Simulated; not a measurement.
## YbAl2Ni: geometry relaxation (part 1 of 2)

- system: YbAl2Ni (Cmcm, 8 atoms in the cell)
- method: DFT PBEsol, scalar-relativistic, plane waves, PAW, no spin polarisation

The structure derives from an entry of the Crystallography Open Database. Figures and captions count atoms from 1; the log counts them from 0 in places.

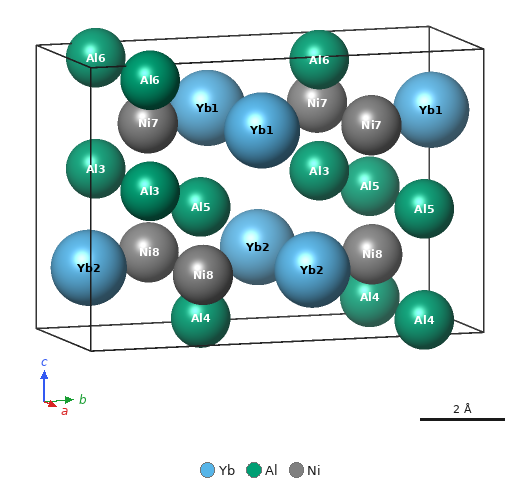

The starting structure (spheres-only view of the cell 2 times as large as that of the calculation, set on its symmetry axes, seen slightly off an axis; atoms are numbered from 1 in the order of the input). An atom can appear more than once, as a periodic image.

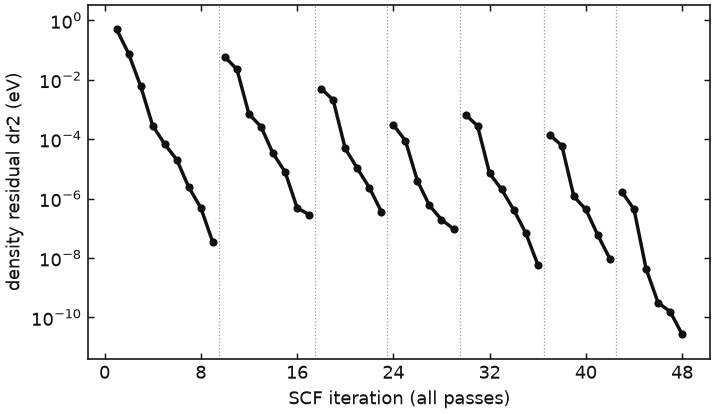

Convergence of the self-consistent field: density residual dr2 against the SCF iteration. The dotted lines part the SCF passes of the relaxation: geometry steps, rejected trials and re-solves on a re-selected basis. The 7 passes take 6 to 9 iterations each, 48 in all.

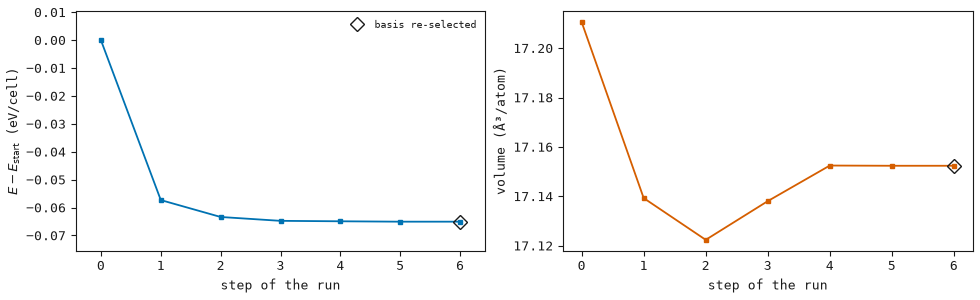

Progress of the relaxation, step by step (the first geometry is step 0 here and step 1 in the log).

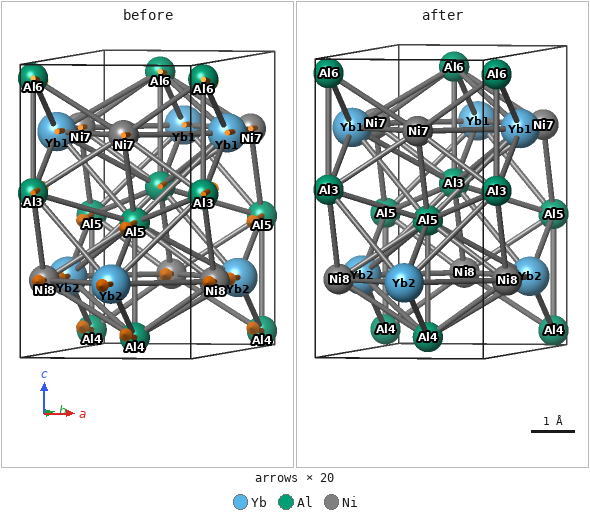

Before (left) and after (right) the relaxation, at one scale (ball-and-stick view of the cell 2 times as large as that of the calculation, set on its symmetry axes, seen at an oblique angle). The orange arrows give the displacements (without the part carried along by the change of the cell), magnified 20 times. Over 5 geometry steps the energy falls by 65.0 meV per cell of the calculation. Largest force component: 0.26 eV/Å at the start, 0.0027 eV/Å at the end. Pressure: −1.05 GPa at the start and 0.01 GPa at the end. The largest moves relative to the cell, 0.067 Å, are those of Al3, Al4, Al5 and Al6. Largest moves by element: Al 0.067 Å, Yb 0.064 Å, Ni 0.047 Å. Cell: a 4.054 → 4.000 Å (−1.3 %), b 9.922 → 9.834 Å (−0.9 %), c 6.847 → 6.976 Å (+1.9 %). Volume −0.3 %. Among the contacts that change: Al3–Al5 2.918 → 2.806 Å, Yb1–Al4 3.030 → 3.081 Å, Yb1–Ni7 2.763 → 2.722 Å, Al3–Al6 2.684 → 2.722 Å. The space group stays Cmcm (No. 63). A last SCF at the same geometry on a re-selected plane-wave basis shifts the energy by +0.0 meV per cell of the calculation. (Atoms are counted from 1 in the order of the input.)

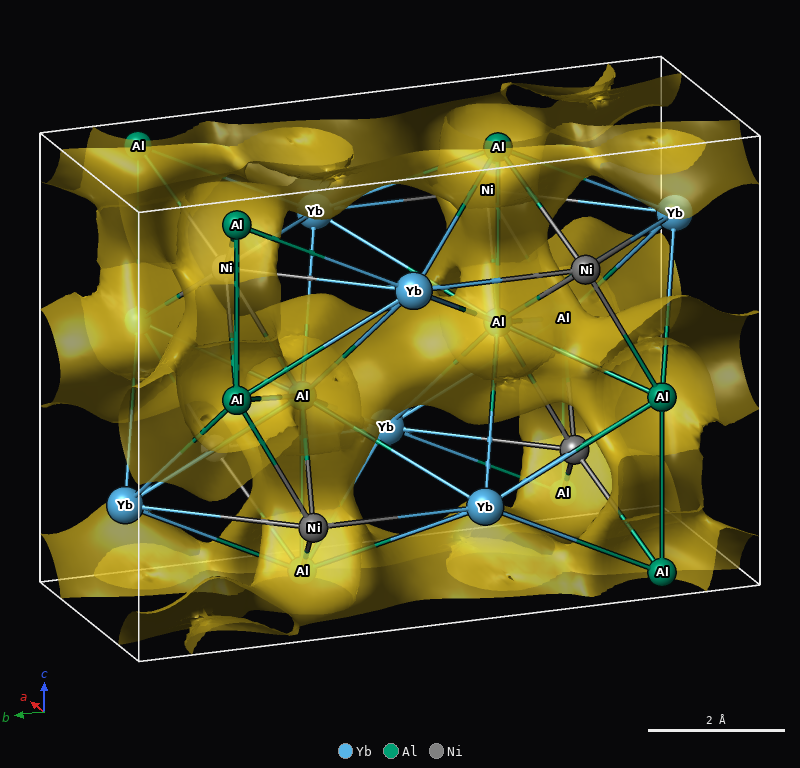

Isosurface of the electron localisation function at 0.55 (yellow), seen at an oblique angle. Core shells and regions of very low density are left out. Sticks mark near contacts. The outline is the cell set on symmetry axes. Along the contacts the grid gives the following. Al–Ni (2.45 Å): the ELF peaks at about 0.65 between the atoms. Yb–Ni (2.72 Å): the ELF is about 0.15 at the midpoint; no localised pair between them. Core electrons are frozen (PAW), so the fields are smoothed inside the atomic spheres.

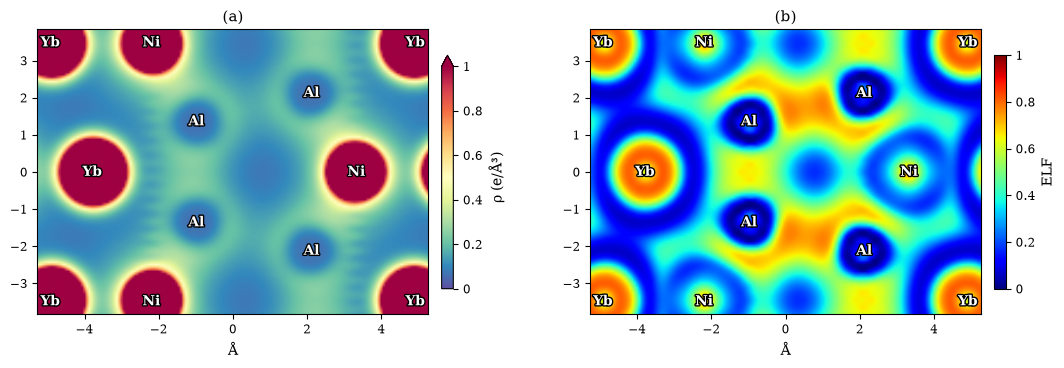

(a) valence electron density; (b) electron localisation function on the (100) plane of the conventional cell. The section cuts through Yb, Al and Ni sites. Al–Ni (2.45 Å): ρ is about 0.35 e/Å³ halfway; the ELF peaks at about 0.65 between the atoms. Yb–Ni (2.72 Å): the density is about 0.25 e/Å³ at the midpoint; the ELF is about 0.15 at the midpoint (no shared electron pair). Al–Al (2.72 Å): the density is about 0.24 e/Å³ at the midpoint; the ELF peaks at about 0.65 between the atoms. Away from the nuclei the density in this plane falls to 0.08 e/Å³ at its lowest. The strong features right at Yb and Ni lie inside the PAW spheres (semicore, d or f shells) and say nothing about bonding.

The input and output of the run follow.

### The input
```yaml
crystal:
  lattice:
    - [2.02681149, -4.96092738, 0.0]
    - [2.02681149, 4.96092738, 0.0]
    - [0.0, 0.0, 6.84667175]
  atoms:
    - { symbol: Yb, position: [0.5641, 0.4359, 0.75] }
    - { symbol: Yb, position: [0.4359, 0.5641, 0.25] }
    - { symbol: Al, position: [0.849, 0.151, 0.554] }
    - { symbol: Al, position: [0.151, 0.849, 0.054] }
    - { symbol: Al, position: [0.151, 0.849, 0.446] }
    - { symbol: Al, position: [0.849, 0.151, 0.946] }
    - { symbol: Ni, position: [0.2856, 0.7144, 0.75] }
    - { symbol: Ni, position: [0.7144, 0.2856, 0.25] }
basis:
  ecutwfc: 420
kpoints:
  mp_grid: { grid: [8, 8, 6] }
hamiltonian:
  xc: pbesol
scf:
  occupations: { method: gaussian, width: 0.05 }
output:
  forces: true
  stress: true
  eigenvalues: true
  write_density: true
  write_potential: true
  elf: true
  volumetric_format: npy
relax:
  adjacent_minimum: "off"
  f_tol: 0.005
  max_steps: 80
  cell: { stress_tol: 0.05 }
```

Launch command:
```bash
dft run input.yaml --threads 8 --pin off --max-ram 14336MiB --backend cpu --events-out ev --progress --plain --runs-dir out
```

### Output
```
Engine: dft, x86_64-unknown-linux-gnu
Pseudopotentials: kind: paw
Pseudopotential: Yb, paw, valence charge 24, recommended cutoff 420 eV (normal), Yb.paw
Pseudopotential: Al, paw, valence charge 3, recommended cutoff 420 eV (normal), Al.paw
Pseudopotential: Ni, paw, valence charge 18, recommended cutoff 420 eV (normal), Ni.paw
Functional definition: PBEsol
  exchange = pbesol_x
  correlation = pbesol_c
Crystal: 8 atoms, lattice volume = 137.685 Å³
Basis set: ecut = 420 eV, 2705 PW (Γ), exchange–correlation on 72×72×96 points (8 copies of the dense FFT grid, shifted against one another)
Bands: 58, of which v1, the nominal top of the filled ones, is band 48 counted from 1 (47 counted from 0)
Symmetry: 8 space group operations
Space group: Cmcm (ITA 63), of the structure as read, at distance tolerance 5.2e-5 Å
k-points: 84 of 384
Non-local potential: Yb, projectors of the file, l = 0: 3, l = 1: 2, l = 2: 2, l = 3: 3
Non-local potential: Al, projectors of the file, l = 0: 2, l = 1: 2, l = 2: 1
Non-local potential: Ni, projectors of the file, l = 0: 3, l = 1: 2, l = 2: 3, l = 3: 1
PAW form: soft (Blöchl's): semilocal exchange-correlation on the pseudo side does not see the compensation charge
PAW frozen core: Yb, regenerated for the run's functional, and the local potential with it (the file was generated under x = pbe(κ = 0.804, μ = 0.2195149727645171), c = pbe(β = 0.06672455060314922))
PAW frozen core: Al, regenerated for the run's functional, and the local potential with it (the file was generated under x = pbe(κ = 0.804, μ = 0.2195149727645171), c = pbe(β = 0.06672455060314922))
PAW frozen core: Ni, regenerated for the run's functional, and the local potential with it (the file was generated under x = pbe(κ = 0.804, μ = 0.2195149727645171), c = pbe(β = 0.06672455060314922))
PAW one-centre angular grid: Yb, 590 points (default); XC on 64 Gauss nodes
PAW one-centre angular grid: Al, 110 points (default); XC on 64 Gauss nodes
PAW one-centre angular grid: Ni, 590 points (default); XC on 64 Gauss nodes
Initial density: superposition of atomic densities (neutral atoms: chi_scale 0, normalization atom), corrected by the library's trained network
Initial wavefunctions: pseudopotential atomic-orbital guess
Functional: x = pbesol(κ = 0.804, μ = 0.12345679012345678), c = pbesol(β = 0.046)
SCF iter   1: F=—  HF=-41065.585450 eV  |F-HF|=—  |Δ(HF+E_count)|=         —  Δρ=1.97e-2  dr2=5.00e-1  ethr=1.77e-3  ⟨swp⟩=7.7  Hψ=22723  notcnv=0  defer=59
preconditioner: auto → Kerker (q_TF=auto, 2.569 Å⁻¹)  [metal: Δε(μ)=0.004 eV  Ē_g=7.876 eV  σ=0.050 eV  W_gap=0.04  n_scr=40 (ndim 8)  ℏωp=27.6 eV  f_vac=0.000  D(μ)=6.65/eV (n_scr^D=54)]
SCF iter   2: F=—  HF=-41065.557207 eV  |F-HF|=—  |Δ(HF+E_count)|=   2.82e-2  Δρ=6.80e-3  dr2=7.50e-2  ethr=5.21e-4  ⟨swp⟩=2.1  Hψ=7954  notcnv=0  defer=325
SCF iter   3: F=—  HF=-41065.551572 eV  |F-HF|=—  |Δ(HF+E_count)|=   5.64e-3  Δρ=1.49e-3  dr2=6.11e-3  ethr=7.81e-5  ⟨swp⟩=1.6  Hψ=5165  notcnv=0  defer=336
SCF iter   4: F=—  HF=-41065.550897 eV  |F-HF|=—  |Δ(HF+E_count)|=   6.75e-4  Δρ=4.88e-4  dr2=2.86e-4  ethr=6.37e-6  ⟨swp⟩=2.0  Hψ=7809  notcnv=0  defer=336
SCF iter   5: F=—  HF=-41065.550964 eV  |F-HF|=—  |Δ(HF+E_count)|=   6.68e-5  Δρ=2.49e-4  dr2=6.75e-5  ethr=2.98e-7  ⟨swp⟩=2.0  Hψ=8286  notcnv=0  defer=336
SCF iter   6: F=—  HF=-41065.550911 eV  |F-HF|=—  |Δ(HF+E_count)|=   5.30e-5  Δρ=1.47e-4  dr2=2.04e-5  ethr=7.03e-8  ⟨swp⟩=2.0  Hψ=8173  notcnv=0  defer=336
SCF iter   7: F=—  HF=-41065.550960 eV  |F-HF|=—  |Δ(HF+E_count)|=   4.89e-5  Δρ=3.42e-5  dr2=2.41e-6  ethr=2.12e-8  ⟨swp⟩=2.1  Hψ=7745  notcnv=0  defer=336
SCF iter   8: F=—  HF=-41065.550960 eV  |F-HF|=—  |Δ(HF+E_count)|=   3.38e-7  Δρ=1.95e-5  dr2=4.87e-7  ethr=2.51e-9  ⟨swp⟩=2.0  Hψ=8148  notcnv=0  defer=336
SCF iter   9: F=-41065.550960 eV  HF=-41065.550960 eV  |F-HF|=4.96e-8  |Δ(HF+E_count)|=   7.00e-8  Δρ=6.49e-6  dr2=3.36e-8  ethr=1.04e-10  ⟨swp⟩=17.6  Hψ=48146  notcnv=0
SCF 1 converged in 9 iterations: F = -41065.550960 eV  dr2 = 3.36e-8
  Residual-converged pass: ⟨swp⟩=1.0  Hψ=5209  notcnv=0  max |occ|·‖R‖ = 7.0e-9 eV (tolerance 1.0e-8 eV)  dr2=3.36e-8  dr2_onsite=3.88e-8  max |Δocc| = 3.2e-11
  greatest PAW one-centre occupation: 1.001 electrons in one spin orbital (limit 2), on the Ni atom at site 7 (counted from 0), in its partial waves of l = 1
relax step   1: F+E_penalty+E_count = -41065.55095994 eV  Δ(F+E_penalty+E_count) = +0.000e0 eV  max|allowed force component| = 2.612e-1 eV/Å  Δτ_max = 0.0000 Å  P = -1.049 GPa  Ω = 137.685 Å³  (9 SCF iters, dr2 threshold 1.00e-7 eV, accepted)
Crystal: 8 atoms, lattice volume = 137.114 Å³
Basis set: ecut = 420 eV, 2677 PW (Γ), exchange–correlation on 72×72×96 points (8 copies of the dense FFT grid, shifted against one another)
Initial density: handed on by an earlier stage of this run
Initial wavefunctions: those handed on with the density
iter 1 solved again at ethr=6.09e-5 eV; its pass at ethr=3.10e-3 eV (dr2=5.85e-2 eV) is discarded
SCF iter   1: F=—  HF=-41065.616398 eV  |F-HF|=—  |Δ(HF+E_count)|=         —  Δρ=4.85e-3  dr2=5.83e-2  ethr=6.09e-5  ⟨swp⟩=2.8  Hψ=29942  notcnv=0
preconditioner: auto → Kerker (q_TF=auto, 2.571 Å⁻¹)  [metal: Δε(μ)=0.006 eV  Ē_g=7.860 eV  σ=0.050 eV  W_gap=0.07  n_scr=40 (ndim 8)  ℏωp=27.6 eV  f_vac=0.000  D(μ)=8.52/eV (n_scr^D=84)]
SCF iter   2: F=—  HF=-41065.611453 eV  |F-HF|=—  |Δ(HF+E_count)|=   4.94e-3  Δρ=2.53e-3  dr2=2.25e-2  ethr=6.07e-5  ⟨swp⟩=1.1  Hψ=4924  notcnv=0
SCF iter   3: F=—  HF=-41065.608450 eV  |F-HF|=—  |Δ(HF+E_count)|=   3.00e-3  Δρ=7.91e-4  dr2=6.98e-4  ethr=2.34e-5  ⟨swp⟩=3.5  Hψ=8884  notcnv=0  defer=2
SCF iter   4: F=—  HF=-41065.608346 eV  |F-HF|=—  |Δ(HF+E_count)|=   1.04e-4  Δρ=4.97e-4  dr2=2.64e-4  ethr=7.27e-7  ⟨swp⟩=3.1  Hψ=10679  notcnv=0
SCF iter   5: F=—  HF=-41065.608269 eV  |F-HF|=—  |Δ(HF+E_count)|=   7.65e-5  Δρ=1.45e-4  dr2=3.30e-5  ethr=2.75e-7  ⟨swp⟩=2.0  Hψ=7882  notcnv=0
SCF iter   6: F=—  HF=-41065.608265 eV  |F-HF|=—  |Δ(HF+E_count)|=   4.20e-6  Δρ=8.68e-5  dr2=7.93e-6  ethr=3.43e-8  ⟨swp⟩=2.0  Hψ=8837  notcnv=0
SCF iter   7: F=—  HF=-41065.608263 eV  |F-HF|=—  |Δ(HF+E_count)|=   2.61e-6  Δρ=1.94e-5  dr2=4.91e-7  ethr=8.33e-10  ⟨swp⟩=14.4  Hψ=57799  notcnv=0
SCF iter   8: F=-41065.608262 eV  HF=-41065.608263 eV  |F-HF|=3.30e-7  |Δ(HF+E_count)|=   1.21e-8  Δρ=1.50e-5  dr2=2.85e-7  ethr=5.12e-10  ⟨swp⟩=12.6  Hψ=46713  notcnv=0
SCF 2 converged in 8 iterations: F = -41065.608262 eV  dr2 = 2.85e-7
relax step   2: F+E_penalty+E_count = -41065.60826237 eV  Δ(F+E_penalty+E_count) = -5.730e-2 eV  max|allowed force component| = 1.127e-1 eV/Å  Δτ_max = 0.0463 Å  P = -0.307 GPa  Ω = 137.114 Å³  energy of the carried Pulay correction = +1.657e-4 eV  (8 SCF iters, dr2 threshold 8.00e-7 eV, accepted)
Crystal: 8 atoms, lattice volume = 136.979 Å³
Basis set: ecut = 420 eV, 2665 PW (Γ), exchange–correlation on 72×72×96 points (8 copies of the dense FFT grid, shifted against one another)
iter 1 solved again at ethr=5.16e-6 eV; its pass at ethr=3.10e-3 eV (dr2=4.96e-3 eV) is discarded
SCF iter   1: F=—  HF=-41065.615351 eV  |F-HF|=—  |Δ(HF+E_count)|=         —  Δρ=1.47e-3  dr2=5.04e-3  ethr=5.16e-6  ⟨swp⟩=3.0  Hψ=32405  notcnv=0
preconditioner: auto → Kerker (q_TF=auto, 2.571 Å⁻¹)  [metal: Δε(μ)=0.002 eV  Ē_g=7.858 eV  σ=0.050 eV  W_gap=0.02  n_scr=40 (ndim 8)  ℏωp=27.7 eV  f_vac=0.000  D(μ)=7.88/eV (n_scr^D=80)]
SCF iter   2: F=—  HF=-41065.614726 eV  |F-HF|=—  |Δ(HF+E_count)|=   6.25e-4  Δρ=8.27e-4  dr2=2.07e-3  ethr=5.16e-6  ⟨swp⟩=1.0  Hψ=4873  notcnv=0
SCF iter   3: F=—  HF=-41065.614303 eV  |F-HF|=—  |Δ(HF+E_count)|=   4.23e-4  Δρ=1.99e-4  dr2=4.86e-5  ethr=2.16e-6  ⟨swp⟩=2.0  Hψ=7474  notcnv=0
SCF iter   4: F=—  HF=-41065.614331 eV  |F-HF|=—  |Δ(HF+E_count)|=   2.80e-5  Δρ=1.07e-4  dr2=1.04e-5  ethr=5.06e-8  ⟨swp⟩=2.6  Hψ=9359  notcnv=0
SCF iter   5: F=—  HF=-41065.614326 eV  |F-HF|=—  |Δ(HF+E_count)|=   4.73e-6  Δρ=3.47e-5  dr2=2.35e-6  ethr=1.09e-8  ⟨swp⟩=2.2  Hψ=8527  notcnv=0
SCF iter   6: F=-41065.614326 eV  HF=-41065.614326 eV  |F-HF|=4.58e-7  |Δ(HF+E_count)|=   3.33e-7  Δρ=1.84e-5  dr2=3.65e-7  ethr=8.28e-10  ⟨swp⟩=16.9  Hψ=61703  notcnv=0
SCF 3 converged in 6 iterations: F = -41065.614326 eV  dr2 = 3.65e-7
relax step   3: F+E_penalty+E_count = -41065.61432552 eV  Δ(F+E_penalty+E_count) = -6.063e-3 eV  max|allowed force component| = 5.542e-2 eV/Å  Δτ_max = 0.0208 Å  P = -0.025 GPa  Ω = 136.979 Å³  energy of the carried Pulay correction = +2.051e-4 eV  (6 SCF iters, dr2 threshold 7.95e-7 eV, accepted)
Crystal: 8 atoms, lattice volume = 137.104 Å³
iter 1 solved again at ethr=4.77e-7 eV; its pass at ethr=3.10e-3 eV (dr2=4.58e-4 eV) is discarded
SCF iter   1: F=—  HF=-41065.615729 eV  |F-HF|=—  |Δ(HF+E_count)|=         —  Δρ=5.66e-4  dr2=3.02e-4  ethr=4.77e-7  ⟨swp⟩=3.0  Hψ=28054  notcnv=0
preconditioner: auto → Kerker (q_TF=auto, 2.571 Å⁻¹)  [metal: Δε(μ)=0.009 eV  Ē_g=7.860 eV  σ=0.050 eV  W_gap=0.10  n_scr=40 (ndim 8)  ℏωp=27.6 eV  f_vac=0.000  D(μ)=7.96/eV (n_scr^D=80)]
SCF iter   2: F=—  HF=-41065.615728 eV  |F-HF|=—  |Δ(HF+E_count)|=   9.50e-7  Δρ=2.87e-4  dr2=8.95e-5  ethr=3.15e-7  ⟨swp⟩=1.0  Hψ=4876  notcnv=0
SCF iter   3: F=—  HF=-41065.615712 eV  |F-HF|=—  |Δ(HF+E_count)|=   1.59e-5  Δρ=5.46e-5  dr2=3.94e-6  ethr=9.32e-8  ⟨swp⟩=2.1  Hψ=7941  notcnv=0
SCF iter   4: F=—  HF=-41065.615711 eV  |F-HF|=—  |Δ(HF+E_count)|=   9.73e-7  Δρ=2.24e-5  dr2=5.87e-7  ethr=4.10e-9  ⟨swp⟩=2.0  Hψ=8903  notcnv=0
iter 5 did not close the SCF: its close was put off for the readings that it lacked (scf_convergence_deferred on its scf_iter line)
SCF iter   5: F=-41065.615710 eV  HF=-41065.615710 eV  |F-HF|=1.74e-7  |Δ(HF+E_count)|=   3.74e-7  Δρ=1.02e-5  dr2=1.95e-7  ethr=6.11e-10  ⟨swp⟩=2.0  Hψ=8401  notcnv=0
SCF iter   6: F=-41065.615710 eV  HF=-41065.615710 eV  |F-HF|=2.25e-7  |Δ(HF+E_count)|=   7.21e-8  Δρ=8.94e-6  dr2=9.57e-8  ethr=2.03e-10  ⟨swp⟩=11.0  Hψ=48421  notcnv=0
SCF 4 converged in 6 iterations: F = -41065.615710 eV  dr2 = 9.57e-8
relax step   4: F+E_penalty+E_count = -41065.61571011 eV  Δ(F+E_penalty+E_count) = -1.385e-3 eV  max|allowed force component| = 2.641e-2 eV/Å  Δτ_max = 0.0081 Å  P = -0.016 GPa  Ω = 137.104 Å³  energy of the carried Pulay correction = +1.686e-4 eV  (6 SCF iters, dr2 threshold 3.83e-7 eV, accepted)
Crystal: 8 atoms, lattice volume = 137.220 Å³
iter 1 solved again at ethr=7.49e-7 eV; its pass at ethr=3.10e-3 eV (dr2=7.19e-4 eV) is discarded
```

The PBEsol cell relaxation behind this (8 atoms in its input) took 17 s of wall time on 8 threads of AMD EPYC 9R45 (Zen 5), with a peak memory of 1.1 GiB. The host was shared with other jobs. The program was a development build.
